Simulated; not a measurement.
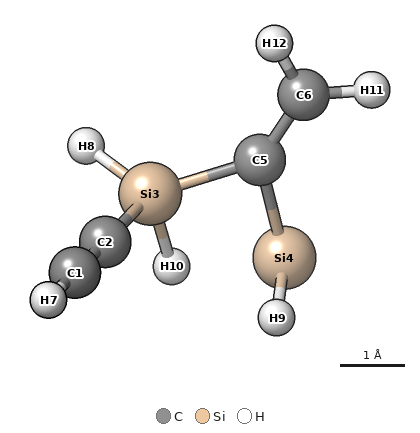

The input geometry (ball-and-stick view, seen at a tilt; atoms are numbered from 1 in the order of the input). Bond lengths as drawn: C–C 1.21 to 1.33 Å, C–H 1.07 to 1.09 Å, C–Si 1.81 to 1.91 Å and H–Si 1.48 to 1.61 Å.

## C4H6Si2: single-point calculation

- system: C4H6Si2, multiplicity 3
- method: UKS r2SCAN/def2-mTZVP

Some settings of this run were made unusual or wrong on purpose. The geometry comes from this level: PBE0-D4/def2-TZVP. Figures and captions count atoms from 1; the log counts them from 0 in places.

Log:
```
Functional definition: r2SCAN
  name "r2SCAN"
  cite "Furness, Kaplan, Ning, Perdew & Sun, J. Phys. Chem. Lett. 11, 8208 (2020) doi:10.1021/acs.jpclett.0c02405"
  cite "Furness, Kaplan, Ning, Perdew & Sun, J. Phys. Chem. Lett. 11, 9248 (2020) doi:10.1021/acs.jpclett.0c03077"
  parent r2scan
  parameter k0 = 0.174
  parameter k1 = 0.065
  parameter a1 = 4.9479
  exchange = r2scan_x(k0 = k0, k1 = k1, a1 = a1)
  correlation = r2scan_c
2837 factors; integrals over basis functions are off by at most 1.9e-8 eV
mean field evaluation 1: about -19968.7562 eV, gradient 6.3e1 eV
mean field evaluation 2: about -19815.7347 eV, gradient 1.4e2 eV
mean field evaluation 4: about -19980.2405 eV, gradient 3.7e1 eV
mean field evaluation 8: about -19991.3689 eV, gradient 1.8e0 eV
mean field evaluation 16: about -20040.3564 eV, gradient 2.4e1 eV
mean field evaluation 32: about -20077.1856 eV, gradient 1.0e0 eV
mean field evaluation 64: about -20072.9219 eV, gradient 1.1e1 eV
mean field evaluation 96: about -20076.9077 eV, gradient 5.9e0 eV
mean field -20077.43185380 eV, -737.8320116550 hartree, gradient 2.1e-8 eV, S^2 3.435911; 2 other end points of the search recorded, 0 dependent functions left out
the calculation of the forces begins
reference -20077.43186475 eV, -737.8320120576 hartree; 30, 28 occupied and 108, 110 virtual orbitals, 2837 factors
Total energy: -20077.43186475 eV, -737.8320120576 hartree
Atom 0 at    -2.579262    -1.522191     0.193212 Å, force    96.001964    41.638084     8.844689 eV/Å
Atom 1 at    -1.489356    -1.161757    -0.176711 Å, force   -72.851764   -47.115418   -32.107119 eV/Å
Atom 2 at     0.125109    -0.594786    -0.754241 Å, force   -24.398876    35.165608    37.759231 eV/Å
Atom 3 at     2.036880    -0.334444     0.939690 Å, force   -12.804191    -6.481595   -22.123960 eV/Å
Atom 4 at     0.878831     0.869437     0.008756 Å, force    27.503821   -15.412874    57.494936 eV/Å
Atom 5 at     0.743036     2.188049    -0.078321 Å, force   -22.572711   -25.097988   -43.432972 eV/Å
Atom 6 at    -3.540721    -1.841358     0.525744 Å, force     3.752437    -0.654760    -2.036134 eV/Å
Atom 7 at     0.318356    -0.884618    -2.191790 Å, force    -0.601890     3.578391   -11.010614 eV/Å
Atom 8 at     0.948149    -0.759143     1.920272 Å, force   -15.491042     8.676655    -3.771897 eV/Å
Atom 9 at     1.266585    -1.545074    -0.134018 Å, force    13.708874     7.983345     4.518100 eV/Å
Atom 10 at     1.353406     2.867776     0.513726 Å, force     2.586814    -4.741433     0.141332 eV/Å
Atom 11 at     0.015890     2.662809    -0.732320 Å, force     5.166565     2.461986     5.724409 eV/Å
Dipole moment:    -0.818141    -0.917391    -0.342917 e Å
```

This output came from the following input.

Input:
```yaml
crystal:
  periodic: [false, false, false]
  atoms:
    - {symbol: C, position_ang: [-2.579262, -1.522191, 0.193212]}
    - {symbol: C, position_ang: [-1.489356, -1.161757, -0.176711]}
    - {symbol: Si, position_ang: [0.125109, -0.594786, -0.754241]}
    - {symbol: Si, position_ang: [2.036880, -0.334444, 0.939690]}
    - {symbol: C, position_ang: [0.878831, 0.869437, 0.008756]}
    - {symbol: C, position_ang: [0.743036, 2.188049, -0.078321]}
    - {symbol: H, position_ang: [-3.540721, -1.841358, 0.525744]}
    - {symbol: H, position_ang: [0.318356, -0.884618, -2.191790]}
    - {symbol: H, position_ang: [0.948149, -0.759143, 1.920272]}
    - {symbol: H, position_ang: [1.266585, -1.545074, -0.134018]}
    - {symbol: H, position_ang: [1.353406, 2.867776, 0.513726]}
    - {symbol: H, position_ang: [0.015890, 2.662809, -0.732320]}
basis:
  gaussian: {orbitals: def2-mTZVP, final_grid: {core_spheres: 1, valence_spheres: 1, degree: 1}}
magnetization: {spin_polarized: true, initial_magnetization: 2}
hamiltonian: {xc: {name: r2SCAN}}
accuracy: high
output: {forces: true}
```

Launch command:
```bash
dft run in.yaml --threads 4 --pin off --events-out ev --progress --plain --max-ram 10444MiB
```

Outcome:

```tsv
quantity	value
outcome	converged
total energy	−20077.4319 eV
⟨S²⟩	3.436
SCF solution under orbital rotations	stable
largest force (length of the vector)	105.016 eV/Å
dipole moment	6.13 D
hardware	4 threads of Arm Neoverse V2, 23 GiB of memory available, shared host
wall time	14 s (CPU time 48 s)
peak memory	0.5 GiB
```

A setting was made wrong on purpose: grid. The program still converged, but the numbers can't be taken as results for the intended system. ⟨S²⟩ is 3.44 against 2.00 for a pure state: the solution is spin-contaminated.
